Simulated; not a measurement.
## Electronic structure of CrWO4 in real space

Input

```
crystal:
  lattice:
    - [3.236317236, -3.3540971171, 0.0]
    - [3.236317236, 3.3540971171, 0.0]
    - [0.0, 0.0, 2.9235175399]
  atoms:
    - { symbol: Cr, position: [0.5, 0.5, 0.5], spin: 2.56 }
    - { symbol: W, position: [0.0, 0.0, 0.0] }
    - { symbol: O, position: [0.79530282, 0.20469717, 0.5] }
    - { symbol: O, position: [0.20469717, 0.79530282, 0.5] }
    - { symbol: O, position: [0.70493355, 0.70493355, 0.0] }
    - { symbol: O, position: [0.29506645, 0.29506645, 0.0] }
basis:
  ecutwfc: 420
kpoints:
  mp_grid: { grid: [8, 8, 12] }
hamiltonian:
  xc: pbesol
scf:
  occupations: { method: gaussian, width: 0.1 }
output:
  forces: true
  stress: true
  eigenvalues: true
  populations: true
  write_density: true
  write_potential: true
  elf: true
  volumetric_format: npy
magnetization:
  spin_polarized: true
```

Command:

```sh
dft run input.yaml --threads 1 --pin off --max-ram 2560MiB --backend cpu --events-out ev --progress --plain --runs-dir out
```

Below, planes, directions and counts refer to the conventional cell (a = 6.47 Å, b = 6.71 Å, c = 2.92 Å, α = 90.00°, β = 90.00°, γ = 90.00°).

Space group Cmmm; a structure from a database of computed crystals, not necessarily the ambient phase; computed pressure about −4 GPa in this cell; spin-polarised.

Computed with an electronic-structure code, DFT PBEsol, scalar-relativistic, plane waves, PAW.

Core electrons are frozen (PAW), and the valence fields are smoothed inside the atomic spheres.

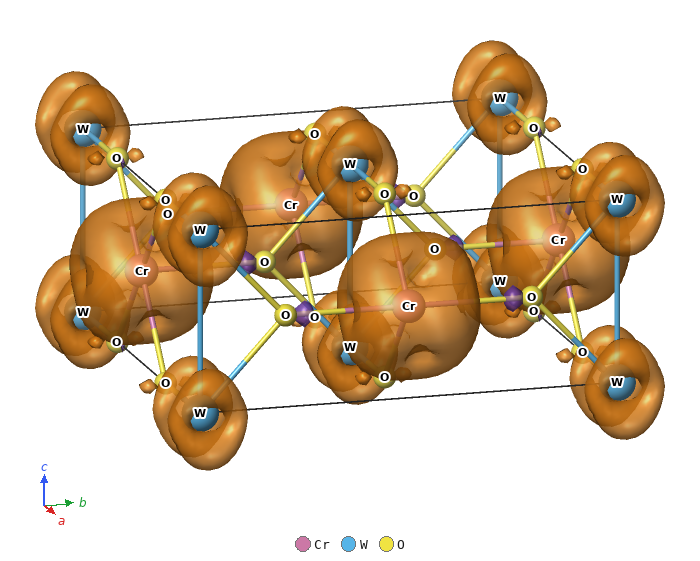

Figure 1. Isosurfaces of the spin density (up minus down) at +0.06 (orange) and −0.06 e/Å³ (purple), seen slightly off an axis. Sticks mark near contacts.

> Where is the spin, and how is it ordered?

The spin density sits on Cr: +2.4 μB (×2) in one cell of 12 atoms, with smaller moments on other sites: W (up to +0.14 μB): parallel moments, as they must be, since the calculation's own cell holds one magnetic site. The cell of the calculation (6 atoms) carries 3.2 μB of net spin moment.

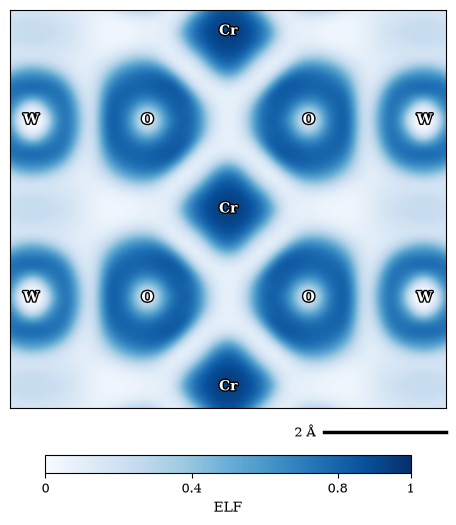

Figure 2. Electron localisation function on the (010) plane of the conventional cell.

> Interpret the plot.

The plane passes through Cr, W and O nuclei.
W–O (1.91 Å): the ELF peaks at about 0.80 in the valence shell of O, 0.6 Å from its nucleus, and drops to about 0.25 between the two atoms.
Cr–O (1.97 Å): the ELF peaks at about 0.85 in the valence shell of O, 0.6 Å from its nucleus, and is about 0.20 at the midpoint; no shared electron pair shows on this line.
W–W (2.92 Å): the ELF is about 0.25 at the midpoint; no shared electron pair shows on this line.
The features right at Cr and W lie inside the PAW spheres, where the map follows smoothed inner orbitals and isn't to be read closely.

> Metal or insulator at this level of theory?

It is gapless in this calculation (a metal or semimetal); semilocal functionals without U, or without the true magnetic order, often close the gap of such compounds.

The PBEsol single point behind this (6 atoms in its input) took 47 s on one thread of Intel Xeon at 2.8 GHz (Skylake/Cascade Lake), with a peak memory of 0.76 GiB. The host was shared, so the time is rough. The program was a development build.
